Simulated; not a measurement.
# V_Cl (−1) in a 24-atom cell of SrClF (P4/nmm), part 2 of 2

One charge state (−1) of a vacancy in SrClF (P4/nmm), run in a cell of 24 host atoms with 1 Cl taken out.

Plane-wave PAW DFT, PBEsol; relaxation and single points of a defect supercell at fixed charge in a uniform background.

So far: The structure; Geometry, PBEsol.

**3. Levels and charges at this geometry**

Level of this step: plane-wave PAW DFT, PBEsol; single point of a charged defect supercell on the structure relaxed with PBEsol; PAW set soft_1.

Defect states can disperse in a cell of this size, so the energy is taken again at a 2×2×2 shifted mesh, on the relaxed structure. This run also reports how far each state near the gap is spread.

The sampling is now a 2×2×2 shifted mesh.

qm1.point/input.yaml

```yaml
crystal:
  checkpoint: "../qm1.relax.run"
  host: checkpoint
total_charge: -1
basis:
  ecutwfc: 420
  xc_grid: 2
hamiltonian:
  xc: pbesol
  pseudopotentials: { kind: paw, paw: { folder: soft_1 }, xc_functional: pbe }
kpoints:
  mp_grid: { grid: [2, 2, 2], shift: [0.5, 0.5, 0.5] }
scf:
  occupations: { method: fermi_dirac, width: 0.01 }
  max_iter: 60
output:
  forces: true
  eigenvalues: true
  charged_corrections:
    epsilon: [3.01, 3.01, 2.95]
    static_epsilon: [8.94, 8.94, 8.62]
    defect_position: [0.821808, 0.571808, 0.75]
  eigenstates: { localisation: true }
  populations: true
  band_densities: [{ bands: [v1, v1] }, { bands: [c1, c1] }]
  write_density: true
  write_potential: true
  volumetric_format: npy
  elf: true
checkpoint:
  read: "../qm1.relax.run"
  write: "../qm1.point.run"
  compress: false
  write_wavefunctions: false
  write_every: 100000
```

On the command line:

```
> dft run input.yaml --threads 4 --pin off --max-ram 15073MiB --backend cpu --events-out ev --progress --plain --runs-dir out
```

Numbers of over 12 decimals in the logs are rounded to 6 here.

The log of the run:

```text
[...]
crystal.checkpoint: the structure is that of <dir>, a `relax` run, at its step 4: its result, under pbesol at a charge of -1 e; 23 atoms read, 0 with a starting moment; crystal.structure_sha256 for this input is
[...]
Crystal: 23 atoms, lattice volume = 461.544 Å³
Basis set: ecut = 420 eV, 9051 PW (Γ), exchange–correlation on 128×128×128 points (8 copies of the dense FFT grid, shifted against one another)
Bands: 116, of which v1, the nominal top of the filled ones, is band 93 counted from 1 (92 counted from 0)
Symmetry: 1 space group operations
[...]
k-points: 4 of 8 (time reversal used)
[...]
Stability of the state it starts from, as read at its close in the unpolarized treatment: not read negative (Ritz values of 1 − χ₀K, real part plus size of imaginary part, from 1.1 to 1.7, by its mixing steps under no symmetry)
[...]
iter 1 solved again at ethr=5.15e-5 eV; its pass at ethr=3.10e-3 eV (dr2=9.57e-2 eV) is discarded
[...]
SCF iter   8: F=-41809.354267 eV  HF=-41809.354267 eV  |F-HF|=1.38e-8  |Δ(HF+E_count)|=   7.31e-8  Δρ=3.07e-6  dr2=3.33e-8  ethr=5.38e-11  ⟨swp⟩=8.8  Hψ=3414  notcnv=0
SCF 1 converged in 8 iterations: F = -41809.354267 eV  dr2 = 3.33e-8
[...]
SCF converged after 8 iterations
Free energy (F): -41809.354267 eV
[...]
Internal energy: -41809.354267 eV  (E = F + TS)
E sigma→0 (E₀):  -41809.354267 eV
Fermi energy:    9.972260 eV
[...]
--- Forces (eV/Å), atoms counted from 1 ---
  atom   1  Sr     0.15209758    -0.15182312    -0.07750814
  atom   2  Sr    -0.15227088    -0.15274446    -0.07724500
  atom   3  Sr     0.15095117     0.15241227    -0.07726878
  atom   4  Sr    -0.15181396     0.15360810    -0.07779559
  [... 2 atoms left out ...]
  atom   7  Sr     0.00161524     0.00089637     0.18302746
  [... 7 atoms left out ...]
  atom  15  Cl     0.05469234     0.05329349    -0.07734649
  [... 1 atom left out ...]
  atom  17  F      0.00033239     0.15462243     0.13162217
  [... 1 atom left out ...]
  atom  19  F      0.00013357    -0.15409477     0.13184854
  atom  20  F      0.15410228    -0.00102489     0.13157638
  atom  21  F     -0.15351892    -0.00050690     0.13148501
  [... 2 atoms left out ...]
  max |Σ_I F_I| component: 6.36e-5 eV/Å
[...]
F Makov-Payne    = n/a  (the rows are of the electrons' constant alone; dft place-levels tells what screens the charge)
[...]
--- Band table (eV) ---
[...]
[... further k-points left out ...]
--- Löwdin populations: 23 sites ---
  site symbol       q [e]
     0     Sr      8.4659
     1     Sr      8.4659
     2     Sr      8.4660
     3     Sr      8.4658
  [... 2 atoms left out ...]
     6     Sr      8.4931
  [... 7 atoms left out ...]
    14     Cl      7.7044
  [... 1 atom left out ...]
    16      F      7.7786
  [... 1 atom left out ...]
    18      F      7.7786
    19      F      7.7786
    20      F      7.7786
  [... 2 atoms left out ...]
  spilling = 0.013044 (of n_electrons = 186.000000)
--- Band densities, each state counted as filled ---
  window                                       electrons  max residual (eV)  cut levels
  bands: [v1, v1]                               2.000000             2.7e-9           0
  bands: [c1, c1]                               2.000000             1.1e-4           1
```

Run time: 13 s. Hardware: 4 threads of Arm Neoverse V2, shared host; peak memory 1.3 GiB.

Reading the cycles: dr2 is the Hartree energy of the density residual (eV), the measure of convergence; HF is the Harris–Foulkes estimate of the energy, which meets the free energy F at convergence.

Under PBEsol at a 2×2×2 shifted mesh the largest force component on this structure is 0.18 eV/Å, so it isn't at rest in these settings.

From eigenstates.tsv, first k-point; energies on the run's zero. The participation number counts the atoms that a state is spread over, of 23; bands count from 0.

```tsv
spin	band	energy (eV)	occupation	participation	largest share on	share
both	87	3.917	2.00	6.5	Cl10	0.23
both	88	3.963	2.00	6.4	Cl11	0.23
both	89	4.000	2.00	6.6	Cl9	0.25
both	90	4.000	2.00	6.6	Cl9	0.25
both	91	4.033	2.00	6.0	Cl9	0.34
both	92	9.703	2.00	11.7	Sr7	0.14
both	93	11.245	0.00	12.8	Sr1	0.13
both	94	11.245	0.00	12.8	Sr2	0.13
both	95	11.556	0.00	13.0	Sr7	0.16
both	96	11.832	0.00	16.6	Sr7	0.11
both	97	11.867	0.00	16.7	Sr5	0.12
```

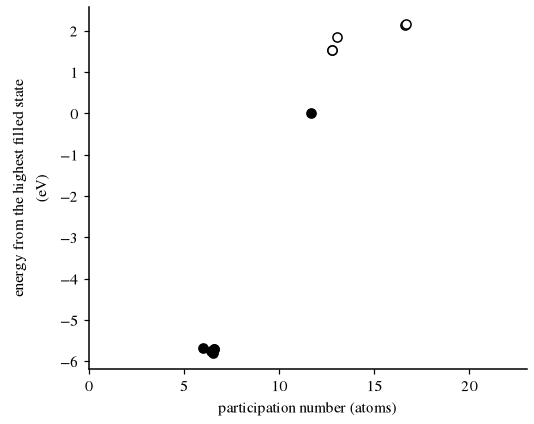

States next to the filling edge at the first k-point: energy against spread. Filled marks are occupied, open marks empty.

Under PBEsol at the first k-point of a 2×2×2 shifted mesh, the highest filled state is spread over 12 of 23 atoms, and the lowest empty one, 1.54 eV above it, is spread over 13 of 23 atoms.

Valence electrons by atom (Löwdin), nearest atoms first, with the excess over far atoms of the same element, which can also hold differences between inequivalent host sites (the log counts sites from 0):

```tsv
atom	distance from the centre (Å)	electrons	excess
Sr7	3.00	8.493	0.154
Sr2	3.04	8.466	0.127
Sr4	3.04	8.466	0.126
Sr1	3.05	8.466	0.127
Sr3	3.05	8.466	0.127
F20	3.21	7.779	-0.003
F17	3.21	7.779	-0.003
F19	3.22	7.779	-0.003
```

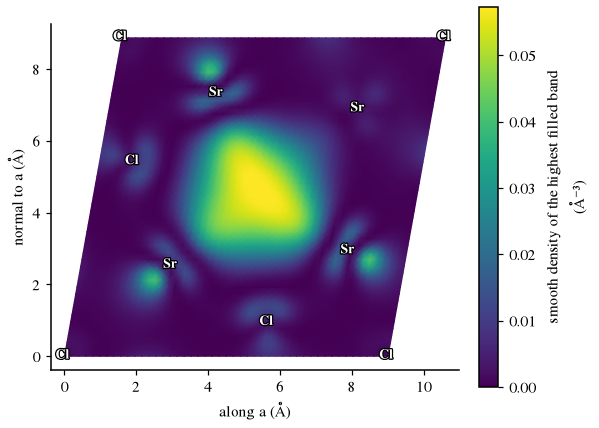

Smooth density of the highest filled band in the ab plane at fractional z = 0.750, through the centre, with atoms of Sr and Cl within 0.45 Å of it.

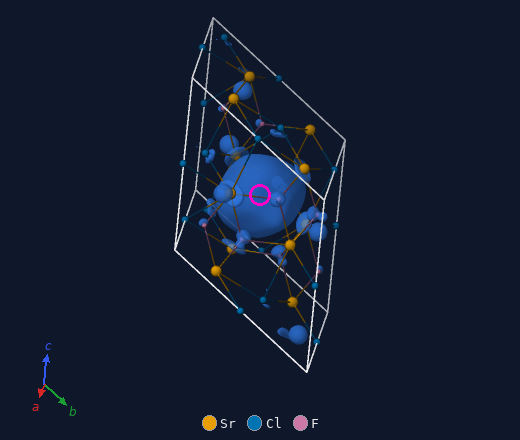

Surface of smooth density of the highest filled band = 0.012 Å⁻³, which holds about 70 % of the integral of its size. A ring marks the centre wherever it is empty.

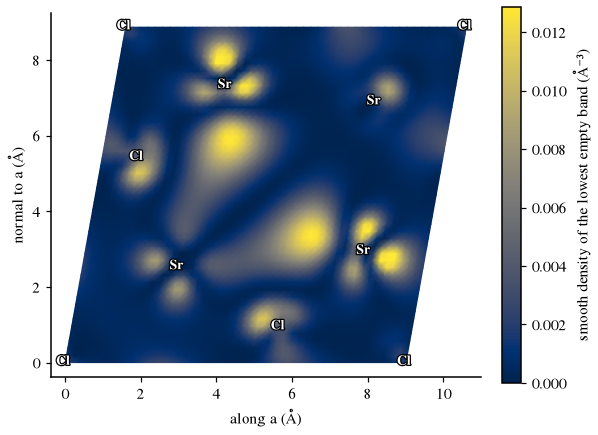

Smooth density of the lowest empty band in the ab plane at fractional z = 0.750, through the centre, with atoms of Sr and Cl within 0.45 Å of it.

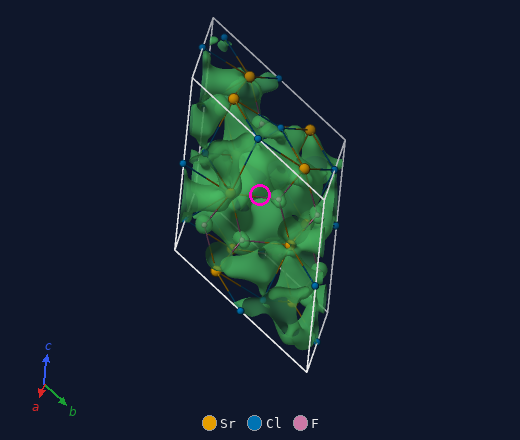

Surface of smooth density of the lowest empty band = 0.0056 Å⁻³, which holds about 70 % of the integral of its size. A ring marks the centre wherever it is empty.

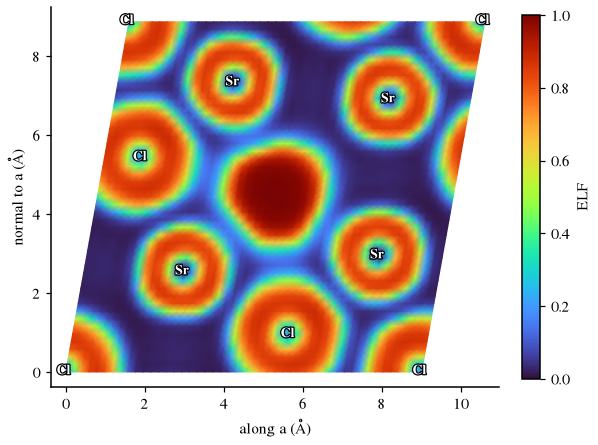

ELF in the ab plane at fractional z = 0.750, through the centre, with atoms of Sr and Cl within 0.45 Å of it. It is the smooth field of the valence electrons, not physical close to the nuclei.

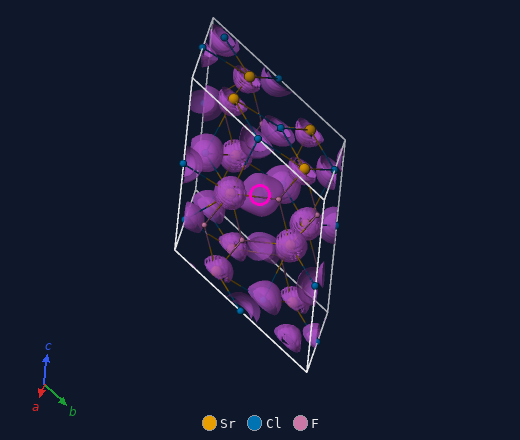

Surface of ELF = 0.85. A ring marks the centre wherever it is empty.

**4. Single point on the relaxed structure**

The energy is taken again at a 2×2×2 shifted mesh, on the same structure.

qm1.s4/input.yaml

```yaml
crystal:
  checkpoint: "../qm1.relax.run"
  host: checkpoint
total_charge: -1
basis:
  ecutwfc: 420
  xc_grid: 2
hamiltonian:
  xc: pbesol
  pseudopotentials: { kind: paw, paw: { folder: soft_1 }, xc_functional: pbe }
kpoints:
  mp_grid: { grid: [2, 2, 2], shift: [0.5, 0.5, 0.5] }
scf:
  occupations: { method: fermi_dirac, width: 0.01 }
  max_iter: 60
  eigensolver: { kind: davidson }
output:
  forces: true
  eigenvalues: true
  charged_corrections:
    epsilon: [3.01, 3.01, 2.95]
    static_epsilon: [8.94, 8.94, 8.62]
    defect_position: [0.821808, 0.571808, 0.75]
checkpoint:
  write: "../qm1.s4.run"
  compress: false
  write_wavefunctions: false
  write_every: 100000
```

The log of the run:

```text
[...]
Crystal: 23 atoms, lattice volume = 461.544 Å³
Basis set: ecut = 420 eV, 9051 PW (Γ), exchange–correlation on 128×128×128 points (8 copies of the dense FFT grid, shifted against one another)
Bands: 116, of which v1, the nominal top of the filled ones, is band 93 counted from 1 (92 counted from 0)
Symmetry: 1 space group operations
[...]
k-points: 4 of 8 (time reversal used)
[...]
SCF iter   1: F=—  HF=-41846.417165 eV  |F-HF|=—  |Δ(HF+E_count)|=         —  Δρ=1.91e-1  dr2=1.74e2  ethr=1.00e-1  ⟨swp⟩=7.2  Hψ=1694  notcnv=0
[...]
SCF iter   2: F=—  HF=-41813.032020 eV  |F-HF|=—  |Δ(HF+E_count)|=    3.34e1  Δρ=2.82e-2  dr2=1.13e1  ethr=6.87e-3  ⟨swp⟩=9.0  Hψ=2319  notcnv=0  defer=8
[...]
SCF converged after 12 iterations
Free energy (F): -41809.354267 eV
[...]
Internal energy: -41809.354267 eV  (E = F + TS)
E sigma→0 (E₀):  -41809.354267 eV
Fermi energy:    9.972251 eV
[...]
--- Forces (eV/Å), atoms counted from 1 ---
  atom   1  Sr     0.15211505    -0.15184290    -0.07745638
  atom   2  Sr    -0.15228818    -0.15276426    -0.07719660
  atom   3  Sr     0.15096962     0.15243211    -0.07721920
  atom   4  Sr    -0.15183266     0.15362800    -0.07775007
  [... 2 atoms left out ...]
  atom   7  Sr     0.00161745     0.00089432     0.18300054
  [... 7 atoms left out ...]
  atom  15  Cl     0.05468865     0.05328934    -0.07734462
  [... 1 atom left out ...]
  atom  17  F      0.00033079     0.15463041     0.13163610
  [... 1 atom left out ...]
  atom  19  F      0.00013245    -0.15410282     0.13186281
  atom  20  F      0.15411178    -0.00102504     0.13159254
  atom  21  F     -0.15353087    -0.00050677     0.13150233
  [... 2 atoms left out ...]
  max |Σ_I F_I| component: 2.08e-5 eV/Å
[...]
--- Band table (eV) ---
[...]
[... further k-points left out ...]
```

Elapsed: 15 s, on 4 threads; peak memory 1.3 GiB; 58 s of CPU time.

Under PBEsol at a 2×2×2 shifted mesh the largest force component on this structure is 0.18 eV/Å, so it isn't at rest in these settings. Filled and empty levels lie 0.54 eV apart.

**5. Single point on the relaxed structure**

The energy is taken again at a 2×2×2 shifted mesh, on the same structure.

qm1.s5/input.yaml, as its differences from qm1.s4/input.yaml of step 4:

```diff
@@ -15,3 +15,3 @@
   max_iter: 60
-  eigensolver: { kind: davidson }
+  mixing: { algorithm: broyden }
 output:
@@ -24,3 +24,3 @@
 checkpoint:
-  write: "../qm1.s4.run"
+  write: "../qm1.s5.run"
   compress: false
```

The log of the run:

```text
[...]
Crystal: 23 atoms, lattice volume = 461.544 Å³
Basis set: ecut = 420 eV, 9051 PW (Γ), exchange–correlation on 128×128×128 points (8 copies of the dense FFT grid, shifted against one another)
Bands: 116, of which v1, the nominal top of the filled ones, is band 93 counted from 1 (92 counted from 0)
Symmetry: 1 space group operations
[...]
k-points: 4 of 8 (time reversal used)
[...]
SCF iter   1: F=—  HF=-41846.899116 eV  |F-HF|=—  |Δ(HF+E_count)|=         —  Δρ=1.91e-1  dr2=1.75e2  ethr=3.10e-3  ⟨swp⟩=10.8  Hψ=2899  notcnv=0  defer=38
[...]
SCF iter  11: F=-41809.354267 eV  HF=-41809.354267 eV  |F-HF|=1.27e-8  |Δ(HF+E_count)|=   2.16e-7  Δρ=4.03e-6  dr2=7.05e-8  ethr=5.38e-11  ⟨swp⟩=23.2  Hψ=2797  notcnv=0
SCF 1 converged in 11 iterations: F = -41809.354267 eV  dr2 = 7.05e-8
[...]
SCF converged after 11 iterations
Stability not checked: this state was not tested for a lower state beside it, because the mixer in use, unlike msr1, does not test its closes by its own steps (another_mixer; see scf.mixing.algorithm and scf.lower_state_search)
Free energy (F): -41809.354267 eV
[...]
Internal energy: -41809.354267 eV  (E = F + TS)
E sigma→0 (E₀):  -41809.354267 eV
Fermi energy:    9.972289 eV
[...]
--- Forces (eV/Å), atoms counted from 1 ---
  atom   1  Sr     0.15210331    -0.15182880    -0.07751952
  atom   2  Sr    -0.15227678    -0.15275052    -0.07725670
  atom   3  Sr     0.15095681     0.15241793    -0.07727970
  atom   4  Sr    -0.15181986     0.15361419    -0.07780685
  [... 2 atoms left out ...]
  atom   7  Sr     0.00161533     0.00089708     0.18301096
  [... 7 atoms left out ...]
  atom  15  Cl     0.05469416     0.05329532    -0.07735505
  [... 1 atom left out ...]
  atom  17  F      0.00033205     0.15462002     0.13162924
  [... 1 atom left out ...]
  atom  19  F      0.00013369    -0.15409238     0.13185571
  atom  20  F      0.15409983    -0.00102501     0.13158343
  atom  21  F     -0.15351644    -0.00050672     0.13149216
  [... 2 atoms left out ...]
  max |Σ_I F_I| component: 3.92e-5 eV/Å
[...]
--- Band table (eV) ---
[...]
[... further k-points left out ...]
```

Elapsed: 11 s, on 4 threads; peak memory 1.2 GiB; 42 s of CPU time.

Under PBEsol at a 2×2×2 shifted mesh the largest force component on this structure is 0.18 eV/Å, so it isn't at rest in these settings. Filled and empty levels lie 0.54 eV apart.

**6. A series in threads**

qm1.s0/input.yaml, as its differences from qm1.s5/input.yaml of step 5:

```diff
@@ -15,3 +15,2 @@
   max_iter: 60
-  mixing: { algorithm: broyden }
 output:
@@ -24,3 +23,3 @@
 checkpoint:
-  write: "../qm1.s5.run"
+  write: "../qm1.s0.run"
   compress: false
```

Single points on the same structure, on Arm Neoverse V2, shared host:

```tsv
setting	threads	energy less the last (eV)	largest force (eV/Å)	SCF cycles	time	peak memory (GiB)
1	1	0.0000	0.183	10	41 s	0.72
2	2	0.0000	0.183	10	21 s	0.90
4	4	0.0000	0.183	10	11 s	1.2
8	4	0.0000	0.183	10	11 s	1.2
```

From the caveats of place-levels on the PBEsol run of this state at a 2×2×2 shifted mesh, each cut to its opening words:

- charge −1: its alignment with the host at atomic sites is doubtful: the cell is too small to show whether the defect's potential has decayed: take a larger one

**7. Summary of results**

```json
{
 "charge": "−1",
 "total moment": "none, the run has no spin polarisation",
 "energy gained in the first finished relaxation of this state as set up": "0.22 eV, from the randomly displaced start",
 "largest displacement from the ideal sites": "0.06 Å",
 "atoms nearest to the centre": "Sr 3.00, Sr 3.04, Sr 3.04, Sr 3.05, Sr 3.05, F 3.21, F 3.21, F 3.22, F 3.22 Å",
 "correction by place-levels, image charge and alignment (PBEsol)": "0.75 eV",
 "highest filled state at the first k-point": "spread over 12 of 23 atoms",
 "lowest empty state at the first k-point": "1.54 eV above it, spread over 13 of 23 atoms"
}
```

**Reading.** At charge −1 the cell relaxes by 0.22 eV from its start (a figure that depends in part on that start) in its first finished relaxation; after the last one (PBEsol) atoms stand up to 0.06 Å from the ideal sites; at the first k-point the highest filled state is spread over 12 of 23 atoms and the lowest empty one lies 1.54 eV above it. place-levels (PBEsol) holds charge −1 at 0 μB, and puts (0/−1) at 5.63 eV above the valence top, with a gap of 5.71 eV. The energy fell by 0.223 eV from the randomly displaced start; against the sites as typed, Sr7 ends farthest off, by 0.06 Å, once the mean shift is taken out. Under PBEsol at a 2×2×2 shifted mesh the largest force component on this structure is 0.18 eV/Å, so it isn't at rest in these settings. Against a neutral run at the same places, place-levels reads the difference in charge as narrow (0.95 Å where it is widest against the cell, wide from 1.22 Å); the carrier so read can be that of either run. What this leaves open: the images are only 8.2 Å apart; PBEsol makes the gap too small and tends to spread out bound carriers; force components of up to 0.18 eV/Å remain in a run at the final settings.

[Logs are printed without paths, hosts, clocks, repeated set-up lines and the standing remarks that a program may print on its own settings, such as how far it seeks lower states.]

[Hosts, paths, dates, database ids (printed as entryN), source tags and the programs' standing remarks are cut or masked in the printed files.]

[A defect's name tells the site on which it was built; relaxed atoms can leave that site.]

[For some hosts the program warned that the k-mesh of the response run may be too coarse for force constants and the static dielectric constant; such warnings are not shown here.]
